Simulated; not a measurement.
**Single-point calculation of W₂N₃**

System: W₂N₃ (Cm, 10 atoms in the cell).
Method: DFT PBE, scalar-relativistic, plane waves, PAW, spin-polarised.

The structure derives from a Materials Project entry. Figures and captions count atoms from 1; the log counts them from 0 in places.

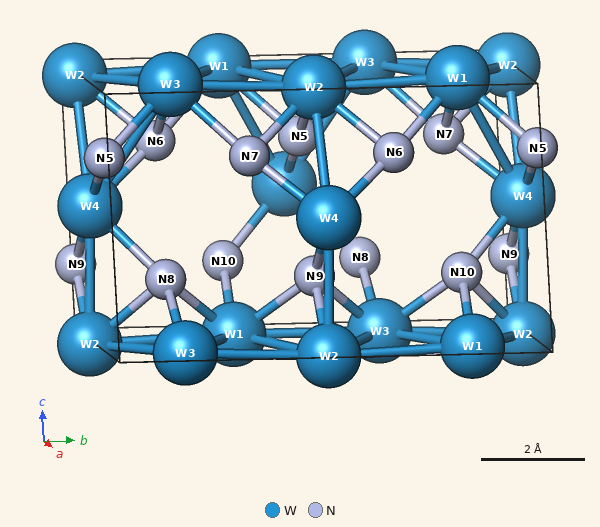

**Figure 1.** The structure (ball-and-stick view of the cell 2 times as large as that of the calculation, set on its symmetry axes, seen slightly off an axis; atoms are numbered from 1 in the order of the input). An atom can appear more than once, as a periodic image. Near neighbours in the periodic cell (some may lie outside the picture): W has 6 N at 2.09 to 2.13 Å and 7 W at 2.86 to 2.99 Å; W has 6 N at 2.07 to 2.09 Å and 8 W at 2.73 to 2.93 Å; W has 6 N at 1.98 to 2.11 Å and 4 W at 2.73 to 2.99 Å; N has 4 W at 1.98 to 2.13 Å.

## Results in brief

| quantity | value |
| --- | --- |
| outcome | converged |
| space group (tolerance 0.01 Å) | Cm (8) |
| electrons treated | 86 |
| free energy | −43847.7677 eV |
| Fermi energy | 16.773 eV |
| gap on the k-point mesh | none (metallic) |
| net moment of the cell | 0.00 μB |
| integrated absolute moment | 0.00 μB |
| pressure | 3.10 GPa |
| largest force (length of the vector) | 0.195 eV/Å |
| hardware | 2 threads of Intel Xeon @ 2.50GHz (Skylake/Cascade Lake), 189 GiB of memory available, shared host |
| wall time | 27 s (CPU time 51 s) |
| peak memory | 0.53 GiB |

## Notes

The program warns: spin is on but no starting moments are given. Spin–orbit coupling is left out, which matters for W.

## Input
```yaml
crystal:
  lattice:
    - [2.5016804927, -4.3058397411, 0.0]
    - [2.5016804927, 4.3058397411, 0.0]
    - [-1.6846897359, 0.0, 5.0804825965]
  atoms:
    - { symbol: W, position: [0.00637629, 0.6693099, 0.0090724] }
    - { symbol: W, position: [0.3225142, 0.3225142, 0.98428515] }
    - { symbol: W, position: [0.6693099, 0.00637629, 0.0090724] }
    - { symbol: W, position: [0.508161, 0.508161, 0.52139123] }
    - { symbol: "N", position: [0.90618621, 0.90618621, 0.74986495] }
    - { symbol: "N", position: [0.25501403, 0.58801598, 0.74713123] }
    - { symbol: "N", position: [0.58801598, 0.25501403, 0.74713123] }
    - { symbol: "N", position: [0.41956254, 0.73587042, 0.25056135] }
    - { symbol: "N", position: [0.09632643, 0.09632643, 0.25292869] }
    - { symbol: "N", position: [0.73587042, 0.41956254, 0.25056135] }
basis:
  ecutwfc: 420
kpoints:
  mp_grid: { grid: [4, 4, 4] }
hamiltonian:
  xc: pbe
scf:
  occupations: { method: gaussian, width: 0.1 }
  lower_state_search: "off"
output:
  forces: true
  stress: true
  eigenvalues: true
  populations: true
magnetization:
  spin_polarized: true
```

Launch command:
```bash
dft run input.yaml --threads 2 --pin off --max-ram 5120MiB --backend cpu --events-out ev --progress --plain --runs-dir out
```

## Log
```
band count auto-derived: 61 (N_el = 86.0; filled up to band 43; 53 by the electrons, moments and atoms)
Engine: dft, x86_64-unknown-linux-gnu
Pseudopotentials: kind: paw
Pseudopotential: W, paw, valence charge 14, recommended cutoff 420 eV (normal), W.paw
Pseudopotential: N, paw, valence charge 5, recommended cutoff 420 eV (normal), N.paw
Functional definition: PBE
  parameter kappa = 0.804
  parameter beta = 0.06672455060314922
  exchange = pbe_x(kappa = kappa, mu = beta*pi^2/3)
  correlation = pbe_c(beta = beta)
Crystal: 10 atoms, lattice volume = 109.452 Å³
Basis set: ecut = 420 eV, 2129 PW (Γ), exchange–correlation on 72×72×72 points (8 copies of the dense FFT grid, shifted against one another)
Bands: 61, of which v1, the nominal top of the filled ones, is band 43 counted from 1 (42 counted from 0)
Symmetry: 2 space group operations
Space group: Cm (ITA 8), of the structure as read, at distance tolerance 4.8e-5 Å
k-points: 24 of 64 (time reversal used)
Non-local potential: W, projectors of the file, l = 0: 3, l = 1: 2, l = 2: 2, l = 3: 1
Non-local potential: N, projectors of the file, l = 0: 2, l = 1: 2, l = 2: 1
PAW form: soft (Blöchl's): semilocal exchange-correlation on the pseudo side does not see the compensation charge
PAW one-centre angular grid: W, 590 points (default); XC on 64 Gauss nodes
PAW one-centre angular grid: N, 110 points (default); XC on 64 Gauss nodes
Initial density: superposition of atomic densities (chi_scale 0.1, normalization cell, long waves kept (reshape's long-wave potential 0.03 eV rms))
Initial wavefunctions: pseudopotential atomic-orbital guess
Functional: x = pbe(κ = 0.804, μ = 0.2195149727645171), c = pbe(β = 0.06672455060314922)
SCF iter   1: F=—  HF=-43853.226107 eV  |F-HF|=—  |Δ(HF+E_count)|=         —  Δρ=6.72e-2 (↑6.72e-2 ↓6.72e-2)  dr2=2.41e1  dr2_m=0.00e0  M=0.000 μB ∫|m|=0.000 μB  β_m=0.30  ethr=3.10e-3  ⟨swp⟩=6.0  Hψ=5932  notcnv=0  defer=25
preconditioner: auto → Kerker (q_TF=auto, 2.621 Å⁻¹)  [metal: Δε(μ)=0.081 eV  Ē_g=11.875 eV  σ=0.100 eV  W_gap=0.44  n_scr=32 (ndim 8)  ℏωp=26.1 eV  f_vac=0.001  D(μ)=0.30/eV (n_scr^D=0)]
spin=Collinear: Kerker preconditioning applied to the charge; magnetization (m = ρ↑ − ρ↓) channel mixes plain (no charge-response kernel on spin).
SCF iter   2: F=—  HF=-43848.944303 eV  |F-HF|=—  |Δ(HF+E_count)|=    4.28e0  Δρ=3.31e-2 (↑3.31e-2 ↓3.31e-2)  dr2=5.88e0  dr2_m=0.00e0  M=0.000 μB ∫|m|=0.000 μB  β_m=0.42  ethr=3.10e-3  ⟨swp⟩=2.9  Hψ=2484  notcnv=0  defer=280
preconditioner: auto → Resta (q_TF=auto, 2.621 Å⁻¹)  ε∞=6.2  [insulator: Δε(μ)=0.316 eV  Ē_g=11.395 eV  σ=0.100 eV  W_gap=0.97  n_scr=32 (ndim 8)  ℏωp=26.1 eV  f_vac=0.002  D(μ)=0.03/eV (n_scr^D=0)  ε∞_Penn≈6.2]
spin=Collinear: Resta preconditioning applied to the charge; magnetization (m = ρ↑ − ρ↓) channel mixes plain (no charge-response kernel on spin).
SCF iter   3: F=—  HF=-43843.679568 eV  |F-HF|=—  |Δ(HF+E_count)|=    5.26e0  Δρ=4.29e-2 (↑4.29e-2 ↓3.11e-2)  dr2=4.06e0  dr2_m=8.78e-1  M=4.006 μB ∫|m|=4.006 μB  ethr=3.10e-3  ⟨swp⟩=3.1  Hψ=2120  notcnv=0  defer=280
Mixer restart at iter 3: flushing history
SCF iter   4: F=—  HF=-43847.254383 eV  |F-HF|=—  |Δ(HF+E_count)|=         —  Δρ=3.07e-2 (↑3.07e-2 ↓2.94e-2)  dr2=5.38e-1  dr2_m=7.40e-1  M=0.094 μB ∫|m|=0.454 μB  β_m=0.42  ethr=3.10e-3  ⟨swp⟩=3.7  Hψ=4793  notcnv=0  defer=467
SCF iter   5: F=—  HF=-43847.562922 eV  |F-HF|=—  |Δ(HF+E_count)|=   3.09e-1  Δρ=1.87e-2 (↑1.87e-2 ↓1.81e-2)  dr2=2.47e-1  dr2_m=2.73e-1  M=0.057 μB ∫|m|=0.325 μB  β_m=0.71  ethr=6.26e-4  ⟨swp⟩=2.0  Hψ=3117  notcnv=0  defer=479
SCF iter   6: F=—  HF=-43847.766337 eV  |F-HF|=—  |Δ(HF+E_count)|=   2.03e-1  Δρ=3.52e-3 (↑2.31e-3 ↓3.52e-3)  dr2=4.69e-2  dr2_m=1.82e-3  M=0.002 μB ∫|m|=0.082 μB  β_m=0.65  ethr=2.87e-4  ⟨swp⟩=2.0  Hψ=4464  notcnv=0  defer=479
Mixer restart at iter 6: flushing history
SCF iter   7: F=—  HF=-43847.764833 eV  |F-HF|=—  |Δ(HF+E_count)|=         —  Δρ=9.55e-4 (↑9.55e-4 ↓9.55e-4)  dr2=6.51e-3  dr2_m=0.00e0  M=0.000 μB ∫|m|=0.000 μB  β_m=0.65  ethr=5.45e-5  ⟨swp⟩=3.2  Hψ=2528  notcnv=0  defer=197
SCF iter   8: F=—  HF=-43847.766166 eV  |F-HF|=—  |Δ(HF+E_count)|=   1.33e-3  Δρ=5.96e-4 (↑5.96e-4 ↓5.96e-4)  dr2=3.00e-3  dr2_m=0.00e0  M=0.000 μB ∫|m|=0.000 μB  β_m=0.83  ethr=7.57e-6  ⟨swp⟩=2.3  Hψ=2126  notcnv=0  defer=197
SCF iter   9: F=—  HF=-43847.767261 eV  |F-HF|=—  |Δ(HF+E_count)|=   1.09e-3  Δρ=4.81e-4 (↑4.81e-4 ↓4.81e-4)  dr2=1.45e-3  dr2_m=0.00e0  M=0.000 μB ∫|m|=0.000 μB  β_m=0.85  ethr=3.49e-6  ⟨swp⟩=2.0  Hψ=1712  notcnv=0  defer=197
SCF iter  10: F=—  HF=-43847.767627 eV  |F-HF|=—  |Δ(HF+E_count)|=   3.66e-4  Δρ=5.64e-5 (↑5.64e-5 ↓5.64e-5)  dr2=1.20e-5  dr2_m=0.00e0  M=0.000 μB ∫|m|=0.000 μB  β_m=0.92  ethr=1.68e-6  ⟨swp⟩=2.0  Hψ=1844  notcnv=0  defer=197
SCF iter  11: F=—  HF=-43847.767659 eV  |F-HF|=—  |Δ(HF+E_count)|=   3.16e-5  Δρ=3.83e-5 (↑3.83e-5 ↓3.83e-5)  dr2=9.39e-6  dr2_m=0.00e0  M=0.000 μB ∫|m|=0.000 μB  β_m=0.80  ethr=1.39e-8  ⟨swp⟩=2.1  Hψ=2213  notcnv=0  defer=197
SCF iter  12: F=—  HF=-43847.767659 eV  |F-HF|=—  |Δ(HF+E_count)|=   6.37e-7  Δρ=1.13e-5 (↑1.13e-5 ↓1.13e-5)  dr2=6.52e-7  dr2_m=0.00e0  M=0.000 μB ∫|m|=0.000 μB  β_m=0.89  ethr=1.09e-8  ⟨swp⟩=2.0  Hψ=1802  notcnv=0  defer=197
SCF iter  13: F=-43847.767660 eV  HF=-43847.767660 eV  |F-HF|=2.20e-8  |Δ(HF+E_count)|=   8.43e-7  Δρ=3.54e-6 (↑3.54e-6 ↓3.54e-6)  dr2=7.56e-8  dr2_m=0.00e0  M=0.000 μB ∫|m|=0.000 μB  ethr=1.16e-10  ⟨swp⟩=11.1  Hψ=7822  notcnv=0
SCF 1 converged in 13 iterations: F = -43847.767660 eV  dr2 = 7.56e-8
  greatest PAW one-centre occupation: 1.000 electrons in one spin orbital (limit 2), on the W atom at site 3 (counted from 0), in its partial waves of l = 0
```

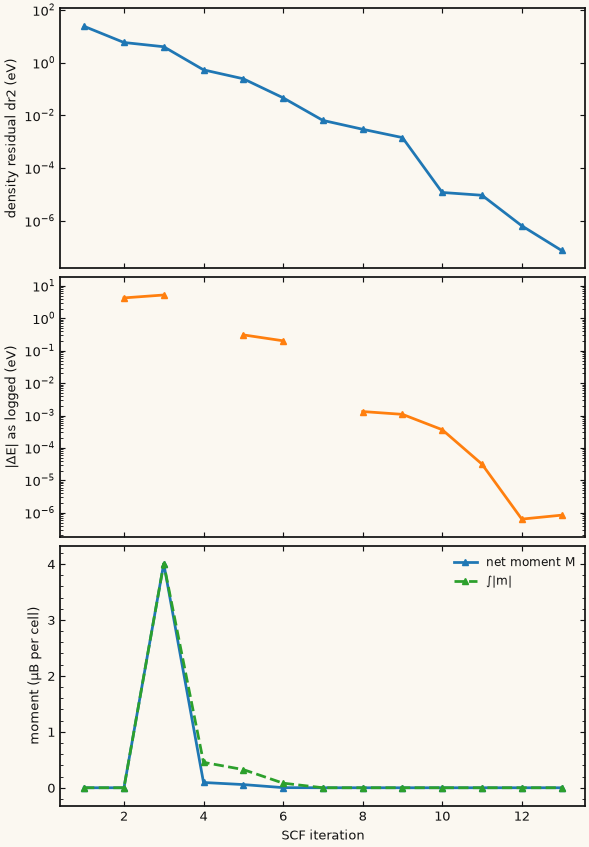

**Figure 2.** Convergence of the self-consistent field: density residual dr2, size of the energy change and magnetic moment against the SCF iteration. The residual falls at every step. The net moment starts and ends at 0.0 μB per cell, with excursions between 0.0 and 4.0 on the way, and ∫|m| falls to zero.

```
SCF converged after 13 iterations
Magnetization: 0.0000 μB (43.0000 up, 43.0000 down)
Absolute magnetization: 0.0000 μB (∫|ρ↑−ρ↓|)
Spin contamination: 0.0000 ħ² per cell (⟨S²⟩ above its minimum at these occupations)
Per-site moments (μB) at R_I (Å): [(0.0, 0.8615448523383786), (0.0, 0.8522027146496349), (0.0, 0.8615448523383786), (0.0, 0.8175808234766337), (0.0, 0.8175808234766337), (0.0, 0.8284525170323219), (0.0, 0.8284525170323219), (0.0, 0.8615448523383786), (0.0, 0.862581628795857), (0.0, 0.8615448523383786)]
Free energy (F): -43847.767660 eV
Harris-Foulkes:  -43847.767660 eV  (|F-HF|=2.20e-8)
Internal energy: -43847.767340 eV  (E = F + TS)
E sigma→0 (E₀):  -43847.767500 eV
Entropy (-TS):   -0.000320 eV (-0.032 meV/atom)
Fermi energy:    16.773229 eV
--- Per-component energies (eV) ---
  E_band       = -500.084672
  E_kinetic    = 2587.598334
  E_local      = -4848.578248  (includes V_loc(G=0)·N_el)
  E_nonlocal   = 268.974558
  E_hartree    = 1759.135587
  E_xc         = -1429.846816
  E_vxc        = -1415.380054  (∫ρ·V_xc dr)
  E_paw        = -35010.410798  (= ΣΔE_a)
  E_vpaw       = -610.975458  (= ΣTr[D̂ρ^β])
  E_aug_tail   = 0.000393  (compensation charges beyond the density's cutoff)
  E_ewald      = -7174.640348
  E_smearing   = -0.000320  (= −TS)
  E_closure    = -0.000000  (closes the sum)
  Σ components = -43847.767660   (vs F -43847.767660, Δ=0.00e0)
--- Forces (eV/Å), atoms counted from 1 ---
  atom   1  W     -0.00247745     0.00828564    -0.09772375
  atom   2  W      0.01159479     0.00000000    -0.11690775
  atom   3  W     -0.00247745    -0.00828564    -0.09772375
  atom   4  W     -0.02541981     0.00000000     0.09552824
  atom   5  N      0.18605908     0.00000000     0.05976315
  atom   6  N     -0.08491126     0.17161208     0.03902529
  atom   7  N     -0.08491126    -0.17161208     0.03902529
  atom   8  N      0.03623031     0.03403119     0.02050796
  atom   9  N     -0.06991572     0.00000000     0.03794490
  atom  10  N      0.03623031    -0.03403119     0.02050796
  max |Σ_I F_I| component: 5.24e-5 eV/Å
--- Stress (GPa, compression-positive) ---
        3.293879       0.000000      -0.000897
        0.000000       3.199855       0.000000
       -0.000897       0.000000       2.813366
  P = ⅓ Tr σ = 3.1024 GPa (31.024 kbar)
--- Band table (eV; the first three rows and the last of 48) ---
  k-point 0 ↑: bands = ["-59.3105", "-58.3034", "-58.2413", "-58.1823", "-23.8248", "-23.5010", "-23.4939", "-22.8876", "-22.8631", "-22.7806", "-22.7586", "-22.5982", "-22.4653", "-22.4521", "-22.1953", "-22.1734", "-1.0724", "1.1515", "1.2364", "1.9299", "1.9914", "2.2560", "7.7416", "8.7784", "9.1466", "9.2591", "10.0599", "10.2618", "11.0164", "11.2011", "11.2629", "11.8667", "11.9291", "12.0920", "12.1598", "13.2597", "13.3422", "13.5595", "13.9114", "14.7915", "15.5362", "15.5864", "15.8241", "17.3004", "17.5884", "18.1538", "18.3203", "19.1002", "19.2439", "19.2976", "19.4938", "19.6185", "20.9348", "21.2544", "21.3151", "21.7649", "22.1178", "22.3888", "22.6274", "23.9847", "24.1482"]
  k-point 1 ↑: bands = ["-59.3103", "-58.3035", "-58.2413", "-58.1824", "-23.7848", "-23.5051", "-23.4900", "-22.8827", "-22.8670", "-22.7815", "-22.7637", "-22.6392", "-22.4670", "-22.4518", "-22.1947", "-22.1735", "-0.7916", "1.1632", "1.2093", "1.7064", "1.9635", "1.9734", "8.3482", "8.7371", "9.1618", "9.8439", "9.9600", "10.2624", "10.4934", "10.6297", "11.5887", "11.8073", "12.1169", "12.3305", "12.7307", "12.9661", "13.2570", "13.3853", "13.6343", "13.8833", "15.5630", "15.7433", "16.5958", "17.3136", "17.3187", "18.1744", "18.3084", "18.7630", "18.9307", "18.9544", "19.8735", "19.8894", "21.1004", "21.2919", "21.3738", "22.0130", "22.0772", "22.4899", "22.4907", "23.9539", "24.1191"]
  k-point 2 ↑: bands = ["-59.3101", "-58.3036", "-58.2413", "-58.1826", "-23.7403", "-23.5106", "-23.4861", "-22.8782", "-22.8710", "-22.7823", "-22.7717", "-22.6798", "-22.4688", "-22.4515", "-22.1943", "-22.1736", "-0.3654", "1.0506", "1.1057", "1.2731", "1.9302", "2.0061", "8.6538", "9.1088", "9.2337", "9.7319", "9.7934", "10.4545", "10.6597", "10.9862", "11.5607", "11.8600", "11.9973", "12.0512", "12.2982", "12.5772", "13.2693", "13.3566", "13.6011", "13.8766", "15.6400", "15.6953", "16.9068", "17.2887", "17.4741", "17.9221", "18.3012", "18.5448", "18.6287", "18.6968", "20.1024", "20.1752", "21.0754", "21.5416", "21.6393", "21.8503", "22.1144", "22.4136", "22.5961", "23.8757", "24.1344"]
  k-point 23 ↓: bands = ["-59.3101", "-58.2766", "-58.2581", "-58.1930", "-23.7486", "-23.5138", "-23.4905", "-23.0817", "-22.7413", "-22.7200", "-22.6051", "-22.5452", "-22.4695", "-22.3718", "-22.3686", "-22.3569", "0.5425", "0.6908", "1.0402", "1.1685", "1.6988", "1.7672", "8.4564", "9.1761", "9.8227", "9.8846", "10.0039", "10.3068", "10.7668", "10.9802", "11.2595", "11.6340", "11.6462", "11.7876", "11.8540", "13.1675", "13.2597", "13.5156", "13.8434", "13.8720", "14.7885", "14.9873", "15.2062", "17.7034", "17.9184", "18.2699", "19.2128", "19.6150", "19.8921", "20.0109", "20.0774", "20.1673", "20.4320", "20.6192", "21.2957", "21.5199", "21.8655", "22.3435", "22.9079", "23.6638", "25.5178"]
--- Löwdin populations: 10 sites ---
  site symbol       q [e]    m [muB]
     0      W     12.9995     0.0000
     1      W     13.0324     0.0000
     2      W     12.9995     0.0000
     3      W     12.6100     0.0000
     4      N      5.6214     0.0000
     5      N      5.6263     0.0000
     6      N      5.6263     0.0000
     7      N      5.6766     0.0000
     8      N      5.6840     0.0000
     9      N      5.6766     0.0000
  spilling = 0.005204 (of n_electrons = 86.000000)
```

## File populations.tsv
```
# site	symbol	l	j	q_up	q_dn
# orbitals = lowdin
# n_electrons = 86.000000
# spilling = 0.005204
0	W	0_5S	-	0.982017	0.982017
0	W	0_6S	-	0.259850	0.259850
0	W	1_5P	-	2.993853	2.993853
0	W	2_5D	-	2.264011	2.264011
1	W	0_5S	-	0.979883	0.979883
1	W	0_6S	-	0.258608	0.258608
1	W	1_5P	-	2.994015	2.994015
1	W	2_5D	-	2.283703	2.283703
2	W	0_5S	-	0.982017	0.982017
2	W	0_6S	-	0.259850	0.259850
2	W	1_5P	-	2.993853	2.993853
2	W	2_5D	-	2.264011	2.264011
3	W	0_5S	-	0.981130	0.981130
3	W	0_6S	-	0.265744	0.265744
3	W	1_5P	-	2.991478	2.991478
3	W	2_5D	-	2.066655	2.066655
4	N	0_2S	-	0.780072	0.780072
4	N	1_2P	-	2.030646	2.030646
5	N	0_2S	-	0.787731	0.787731
5	N	1_2P	-	2.025401	2.025401
6	N	0_2S	-	0.787731	0.787731
6	N	1_2P	-	2.025401	2.025401
7	N	0_2S	-	0.786705	0.786705
7	N	1_2P	-	2.051587	2.051587
8	N	0_2S	-	0.789889	0.789889
8	N	1_2P	-	2.052097	2.052097
9	N	0_2S	-	0.786705	0.786705
9	N	1_2P	-	2.051587	2.051587
```

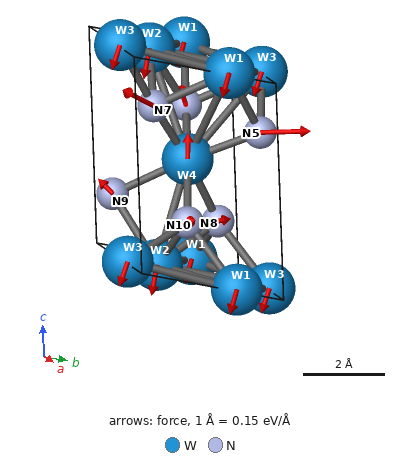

**Figure 3.** Forces on the atoms as red arrows (ball-and-stick view of the cell of the calculation, seen slightly off an axis; atoms are numbered from 1 in the order of the input). The largest act on N5, N6, N7 (0.20 eV/Å); W2 (0.12 eV/Å); W1, W3, W4 (0.10 eV/Å); N9 (0.08 eV/Å). The geometry is not a stationary point of this energy.
